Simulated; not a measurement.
**CH₄OSeSi: reading failed and doubtful runs**

Aim: try 3 inputs for CH₄OSeSi as typed, read how each ends, and find what has to change.

Computed with an electronic-structure code, Gaussian basis. Level: the settings change from run to run.

## Step 1: The relaxed structure

The geometry comes from an earlier relaxation with PBE0-D4 in a triple-zeta def2 set; it is a stationary point, not always the lowest conformer.

SMILES `OC1[SiH2][Se]1`, 8 atoms, charge 0, spin multiplicity 1.

Atoms are counted from 1 here; the program's logs count them from 0.

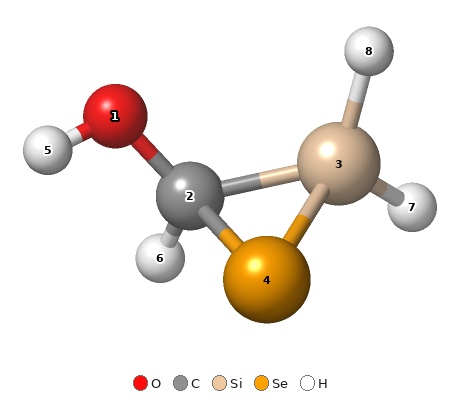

The geometry (oxygen red, carbon grey, silicon light orange, selenium orange, hydrogen white); atoms are numbered from 1 in the order of the file.

## Step 2: Attempt 1

in.yaml

```yaml
crystal:
  periodic: [true, true, true]
  atoms:
    - {symbol: O, position_ang: [-0.156179, 1.037066, -1.299687]}
    - {symbol: C, position_ang: [-0.531590, 0.223358, -0.261126]}
    - {symbol: Si, position_ang: [0.735042, -0.868936, 0.527585]}
    - {symbol: Se, position_ang: [-0.068321, 0.866395, 1.660804]}
    - {symbol: H, position_ang: [-0.758736, 1.785738, -1.355222]}
    - {symbol: H, position_ang: [-1.580796, -0.066105, -0.250009]}
    - {symbol: H, position_ang: [0.344524, -2.237487, 0.937732]}
    - {symbol: H, position_ang: [2.108256, -0.797129, -0.015874]}
basis:
  gaussian: {orbitals: def2-TZVPD}
magnetization: {spin_polarized: true, initial_magnetization: 2}
hamiltonian: {xc: {name: B2PLYP}}
output: {forces: true}
```

Launch:

```bash
> dft run in.yaml --threads 4 --pin off --events-out ev --progress --plain --max-ram 10444MiB
```

What it wrote:

```text
Error: YAML parse error: error: line 2 column 3: crystal: missing field `lattice` (a structure is typed as `lattice` and `atoms`, a molecule's as `atoms` in Å alone, or read from a run's directory, `checkpoint`)
 --> <input>:2:3
  |
1 | crystal:
2 |   periodic: [true, true, true]
  |   ^ crystal: missing field `lattice` (a structure is typed as `lattice` and `atoms`, a molecule's as `atoms` in Å alone, or read from a run's directory, `checkpoint`)
3 |   atoms:
4 |     - {symbol: O, position_ang: [-0.156179, 1.037066, -1.299687]}
  |
```

It took 0.05 s on 4 threads of Arm Neoverse V1, shared host.

**Diagnosis.** Refused before any calculation. The molecule is marked periodic without a cell. It also asks for charge 0 and multiplicity 3, another species or state than the molecule above. Fix: set periodic to false, or give a lattice, and set charge and spin to those of the species named.

## Step 3: Attempt 2

in.yaml

```yaml
crystal:
  periodic: [false, false, false]
  atoms:
    - {symbol: O, position_ang: [0.042391, 1.171289, -1.232751]}
    - {symbol: C, position_ang: [-0.184107, 0.296206, -0.353336]}
    - {symbol: D, position_ang: [0.625276, -0.887403, 0.589063]}
    - {symbol: Se, position_ang: [-0.417066, 1.109626, 1.856709]}
    - {symbol: H, position_ang: [-0.399785, 1.937146, -1.383542]}
    - {symbol: H, position_ang: [-1.382710, -0.282987, -0.145221]}
    - {symbol: H, position_ang: [0.339656, -2.331535, 1.054121]}
    - {symbol: H, position_ang: [2.088453, -1.033809, 0.000547]}
basis:
  gaussian: {orbitals: aug-cc-pVTZ, fitting: {mean_field: cc-pVTZ-jkfit}, point_charges: [{charge: 0.50, position_ang: [6.132, -0.999, 0.232]}]}
hamiltonian: {xc: {name: B2GP-PLYP}}
scf: {lower_state_search: full}
output: {forces: true}
```

Same command.

What it wrote:

```text
Error: YAML parse error: error: line 6 column 16: `D` is not an element symbol (H … Og, case-exact)
 --> <input>:6:16
  |
4 |     - {symbol: O, position_ang: [0.042391, 1.171289, -1.232751]}
5 |     - {symbol: C, position_ang: [-0.184107, 0.296206, -0.353336]}
6 |     - {symbol: D, position_ang: [0.625276, -0.887403, 0.589063]}
  |                ^ `D` is not an element symbol (H … Og, case-exact)
7 |     - {symbol: Se, position_ang: [-0.417066, 1.109626, 1.856709]}
8 |     - {symbol: H, position_ang: [-0.399785, 1.937146, -1.383542]}
  |
```

Run time: 0.05 s. Hardware: 4 threads of Arm Neoverse V1, shared host.

What is wrong: Refused before any calculation. An element symbol is wrong. Its coordinates are also moved off the relaxed structure (shortest distance 0.90 Å, against 0.96 Å), and have to be restored too. To mend it, correct the symbol, and remove the point charge.

## Step 4: Attempt 3

in.yaml

```yaml
crystal:
  periodic: [false, false, false]
  atoms:
    - {symbol: O, position_ang: [-0.212295, 0.805276, -1.196323]}
    - {symbol: C, position_ang: [-0.399933, 0.221837, -0.365486]}
    - {symbol: Si, position_ang: [0.790666, -0.920473, 0.411544]}
    - {symbol: Se, position_ang: [-0.106325, 0.889096, 1.805038]}
    - {symbol: H, position_ang: [-0.767280, 1.548154, -1.418975]}
    - {symbol: H, position_ang: [-1.438205, -0.237900, -0.287635]}
    - {symbol: H, position_ang: [0.294609, -2.264921, 1.006312]}
    - {symbol: H, position_ang: [2.137830, -0.747622, -0.080754]}
basis:
  gaussian: {orbitals: aug-cc-pVDZ}
hamiltonian: {xc: {name: wB97X-V}}
accuracy: high
relax: {f_tol: 0.0001, max_steps: 2}
output: {forces: true}
```

The command is unchanged.

What it wrote:

```text
Functional definition: wB97X-V
  name "wB97X-V"
  cite "Mardirossian & Head-Gordon, Phys. Chem. Chem. Phys. 16, 9904 (2014) doi:10.1039/C3CP54374A"
  cite "Becke, J. Chem. Phys. 107, 8554 (1997) doi:10.1063/1.475007"
  cite "Vydrov & Van Voorhis, J. Chem. Phys. 133, 244103 (2010) doi:10.1063/1.3521275"
  parameter omega = 0.3/bohr
  parameter cx = 0.167
  parameter cx1 = 0.603
  parameter cx2 = 1.194
  parameter css0 = 0.556
  parameter css1 = -0.257
  parameter cos0 = 1.219
  parameter cos1 = -1.850
  parameter b = 6.0
  parameter c = 0.01
  exchange = spin_sum(e_x_unif_sr(omega)*poly(b97_u_x, 1 - cx, cx1, cx2)) + cx*exact_x_sr(omega) + exact_x_lr(omega)
  correlation = spin_sum(e_c_pw_same_spin*poly(b97_u_same, css0, css1))
      + integral(e_c_pw_opposite_spin*poly(b97_u_opposite, cos0, cos1)) + vv10(b, c)
3036 factors; integrals over basis functions are off by at most 3.0e-9 eV
634 factors; integrals over basis functions are off by at most 8.5e-10 eV
mean field evaluation 1: about -76358.2011 eV, gradient 4.4e1 eV
mean field evaluation 2: about -76358.8978 eV, gradient 4.1e1 eV
mean field evaluation 4: about -76361.9519 eV, gradient 2.1e0 eV
mean field evaluation 8: about -76362.0369 eV, gradient 1.1e-1 eV
mean field evaluation 16: about -76362.0370 eV, gradient 2.2e-4 eV
mean field -76362.03704969 eV, -2806.2531015283 hartree, gradient 1.5e-8 eV, S^2 0.000000; 0 other end points of the search recorded, 0 dependent functions left out
the calculation of the forces begins
reference -76362.03704928 eV, -2806.2531015132 hartree; 33, 33 occupied and 112, 112 virtual orbitals, 3036 factors
relax step   1: F+E_penalty+E_count = -76362.03704969 eV  Δ(F+E_penalty+E_count) = +0.000e0 eV  max|allowed force component| = 3.032e1 eV/Å  Δτ_max = 0.0000 Å  (38 SCF iters, accepted)
these checks for a lower state are left out or cut short: starts, cluster_reference, orbital_swaps, neighbouring_geometries, increment
3047 factors; integrals over basis functions are off by at most 3.9e-9 eV
634 factors; integrals over basis functions are off by at most 1.8e-9 eV
mean field evaluation 32: about -76366.9977 eV, gradient 2.5e-1 eV
mean field -76366.99793334 eV, -2806.4354106399 hartree, gradient 2.0e-8 eV, S^2 0.000000; 0 other end points of the search recorded, 0 dependent functions left out
the calculation of the forces begins
reference -76366.99793292 eV, -2806.4354106243 hartree; 33, 33 occupied and 112, 112 virtual orbitals, 3047 factors
relax step   2: F+E_penalty+E_count = -76366.99793334 eV  Δ(F+E_penalty+E_count) = -4.961e0 eV  max|allowed force component| = 3.002e0 eV/Å  Δτ_max = 0.1993 Å  (52 SCF iters, accepted)
Error: geometry relaxation did not converge after 2 steps: max|allowed force component| = 3.00e0 eV/Å (threshold 1.0e-4). Raise `relax.max_steps` over both its present limit and 2, loosen `relax.f_tol`, or start from a geometry closer to equilibrium. Where this run's directory can be resumed (`checkpoint.write`), a resume goes on for up to `relax.max_steps` more
```

Run time: 73 s. Hardware: 4 threads of Arm Neoverse V1, shared host; peak memory 1.1 GiB.

Diagnosis: It stopped unconverged. The relaxation is allowed too few steps for its threshold. The start was also shaken off the relaxed geometry, so there is far to go. Cure: raise relax.max_steps.

## Step 5: Summary

```csv
attempt,level,ended,cause,time
1,B2PLYP/def2-TZVPD,refused,the molecule is marked periodic without a cell,0.05 s
2,B2GP-PLYP/aug-cc-pVTZ,refused,an element symbol is wrong,0.05 s
3,wB97X-V/aug-cc-pVDZ,not converged,the relaxation is allowed too few steps for its threshold,73 s
```

2 refused, 1 not converged. A refusal costs next to no computing time.
